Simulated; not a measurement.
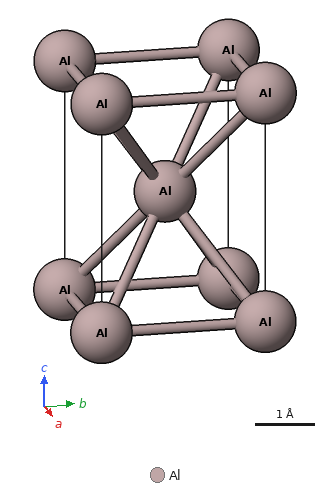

Figure 1. The input geometry (ball-and-stick view of the reduced cell, seen slightly off an axis). An atom can appear more than once, as a periodic image.

## Single-point calculation, with input and output: Al

Al (2 atoms in the cell), computed with DFT PBEsol, scalar-relativistic, plane waves, PAW, no spin polarisation.

The structure derives from an entry of the Crystallography Open Database. It belongs to a series of runs on one base structure; here: band edges of the strained film's bulk.

Input file:
```yaml
crystal:
  lattice:
    - [4.0125374083, 0.0, 0.0081360154]
    - [0.0, 5.6745964874, 2.1e-09]
    - [-2.0033874382, 1.4186491224, 1.428526317]
  atoms:
    - { symbol: Al, position: [0.0, 0.5, 0.0] }
    - { symbol: Al, position: [0.0, 0.0, 0.0] }
basis:
  ecutwfc: 420
kpoints:
  mp_grid: { grid: [9, 6, 24] }
hamiltonian:
  xc: pbesol
scf:
  occupations: { method: gaussian, width: 0.1 }
output:
  forces: true
  stress: true
  eigenvalues: true
```

Run on 2 threads of Intel Xeon @ 2.90GHz (Ice Lake), 192 GiB of memory available, shared host.

Launched with:
```bash
dft run input.yaml --threads 2 --pin off --max-ram 5120MiB --backend cpu --events-out ev --progress --plain --runs-dir out
```

What the program printed:
```
Engine: dft, x86_64-unknown-linux-gnu
Pseudopotentials: kind: paw
Pseudopotential: Al, paw, valence charge 3, recommended cutoff 420 eV (normal), Al.paw
Functional definition: PBEsol
  exchange = pbesol_x
  correlation = pbesol_c
Crystal: 2 atoms, lattice volume = 32.619 Å³
Basis set: ecut = 420 eV, 649 PW (Γ), exchange–correlation on 54×80×40 points (8 copies of the dense FFT grid, shifted against one another)
Bands: 7, of which v1, the nominal top of the filled ones, is band 3 counted from 1 (2 counted from 0)
Symmetry: 4 space group operations
Space group: C2/m (ITA 12), of the structure as read, at distance tolerance 3.2e-5 Å
k-points: 650 of 1296
Non-local potential: Al, projectors of the file, l = 0: 2, l = 1: 2, l = 2: 1
PAW form: soft (Blöchl's): semilocal exchange-correlation on the pseudo side does not see the compensation charge
PAW frozen core: Al, regenerated for the run's functional, and the local potential with it (the file was generated under x = pbe(κ = 0.804, μ = 0.2195149727645171), c = pbe(β = 0.06672455060314922))
PAW one-centre angular grid: Al, 110 points (default); XC on 64 Gauss nodes
Initial density: superposition of atomic densities (neutral atoms: chi_scale 0, normalization atom), corrected by the library's trained network
Initial wavefunctions: pseudopotential atomic-orbital guess
Functional: x = pbesol(κ = 0.804, μ = 0.12345679012345678), c = pbesol(β = 0.046)
SCF iter   1: F=—  HF=-1049.096601 eV  |F-HF|=—  |Δ(HF+E_count)|=         —  Δρ=7.40e-4  dr2=9.03e-5  ethr=1.77e-3  ⟨swp⟩=5.1  Hψ=36341  notcnv=0
preconditioner: auto → none  [metal: Δε(μ)=0.005 eV  Ē_g=9.050 eV  σ=0.100 eV  W_gap=0.03  n_scr=2 (ndim 8)  ℏωp=15.9 eV  f_vac=0.000  D(μ)=0.95/eV (n_scr^D=6)  sad-step TF]
SCF iter   2: F=—  HF=-1049.096682 eV  |F-HF|=—  |Δ(HF+E_count)|=   8.19e-5  Δρ=4.24e-4  dr2=3.30e-5  ethr=1.50e-6  ⟨swp⟩=1.8  Hψ=10484  notcnv=0
SCF iter   3: F=—  HF=-1049.096689 eV  |F-HF|=—  |Δ(HF+E_count)|=   6.47e-6  Δρ=2.85e-5  dr2=2.29e-7  ethr=5.51e-7  ⟨swp⟩=1.0  Hψ=4431  notcnv=0
iter 4 did not close the SCF: its close was put off for the readings that it lacked (scf_convergence_deferred on its scf_iter line)
SCF iter   4: F=-1049.096689 eV  HF=-1049.096689 eV  |F-HF|=8.51e-9  |Δ(HF+E_count)|=   1.29e-7  Δρ=6.23e-6  dr2=1.33e-8  ethr=3.82e-9  ⟨swp⟩=2.4  Hψ=6423  notcnv=0
iter 5 did not close the SCF: its close was put off for the readings that it lacked (scf_convergence_deferred on its scf_iter line)
SCF iter   5: F=-1049.096689 eV  HF=-1049.096689 eV  |F-HF|=1.80e-10  |Δ(HF+E_count)|=   7.38e-9  Δρ=9.43e-7  dr2=2.75e-10  ethr=2.21e-10  ⟨swp⟩=2.0  Hψ=6337  notcnv=0
SCF iter   6: F=-1049.096689 eV  HF=-1049.096689 eV  |F-HF|=0.00e0  |Δ(HF+E_count)|=  1.60e-10  Δρ=2.80e-8  dr2=1.27e-13  ethr=4.58e-12  ⟨swp⟩=1.4  Hψ=14410  notcnv=0
SCF 1 converged in 6 iterations: F = -1049.096689 eV  dr2 = 1.27e-13
  greatest PAW one-centre occupation: 0.450 electrons in one spin orbital (limit 2), on the Al atom at site 1 (counted from 0), in its partial waves of l = 0
SCF converged after 6 iterations
Free energy (F): -1049.096689 eV
Harris-Foulkes:  -1049.096689 eV  (|F-HF|=0.00e0)
Internal energy: -1049.091919 eV  (E = F + TS)
E sigma→0 (E₀):  -1049.094304 eV
Entropy (-TS):   -0.004770 eV (-2.385 meV/atom)
Fermi energy:    8.018232 eV
--- Per-component energies (eV) ---
  E_band       = 21.324408
  E_kinetic    = 45.999906
  E_local      = 19.869389  (includes V_loc(G=0)·N_el)
  E_nonlocal   = 20.782315
  E_hartree    = 0.211821
  E_xc         = -78.945123
  E_vxc        = -58.494111  (∫ρ·V_xc dr)
  E_paw        = -909.450575  (= ΣΔE_a)
  E_vpaw       = -7.256729  (= ΣTr[D̂ρ^β])
  E_aug_tail   = -0.000005  (compensation charges beyond the density's cutoff)
  E_ewald      = -147.597926
  E_core_change = 0.038278  (= ΣΔE_core)
  E_smearing   = -0.004770  (= −TS)
  E_closure    = 0.000000  (closes the sum)
  Σ components = -1049.096689   (vs F -1049.096689, Δ=0.00e0)
--- Forces (eV/Å), atoms counted from 1 ---
  atom   1  Al    -0.00000000     0.00000000    -0.00000000
  atom   2  Al    -0.00000000     0.00000000    -0.00000000
  max |Σ_I F_I| component: 5.92e-31 eV/Å
--- Stress (GPa, compression-positive) ---
       -1.927488      -0.000000      -0.034392
       -0.000000       0.366971      -0.000000
       -0.034392      -0.000000      -0.026659
  P = ⅓ Tr σ = -0.5291 GPa (-5.291 kbar)
--- Band table (eV; the first three rows and the last of 650) ---
  k-point 0: bands = ["-3.1969", "5.0402", "6.3597", "13.2590", "13.6211", "13.7296", "17.1818"]
  k-point 1: bands = ["-3.0718", "4.2389", "7.3861", "12.1774", "13.3190", "14.9677", "17.7577"]
  k-point 2: bands = ["-2.6973", "3.2240", "9.0711", "11.1489", "12.6057", "16.5184", "16.6800"]
  k-point 649: bands = ["1.7750", "2.1787", "5.0599", "5.6754", "17.2682", "17.4883", "18.1398"]
```

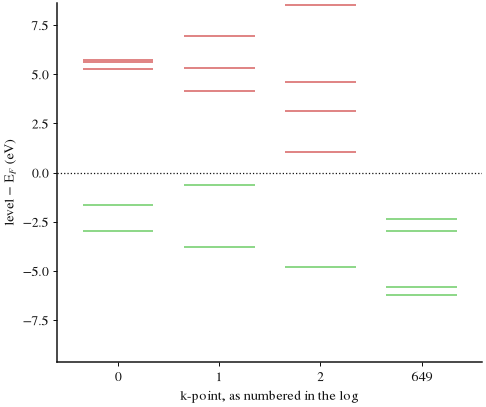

Figure 2. Kohn–Sham levels near the Fermi level (dotted) at the few k-points that the log prints; levels within 0.02 eV of each other stand side by side. The system is metallic on the full mesh.

Results in brief:

- outcome: converged
- space group (tolerance 0.01 Å): Immm (71)
- electrons treated: 6
- free energy: −1049.0967 eV
- Fermi energy: 8.018 eV
- gap on the k-point mesh: none (metallic)
- pressure: −0.53 GPa
- largest force (length of the vector): under 0.001 eV/Å
- wall time: 4.3 s (CPU time 8.3 s)
- peak memory: 0.5 GiB
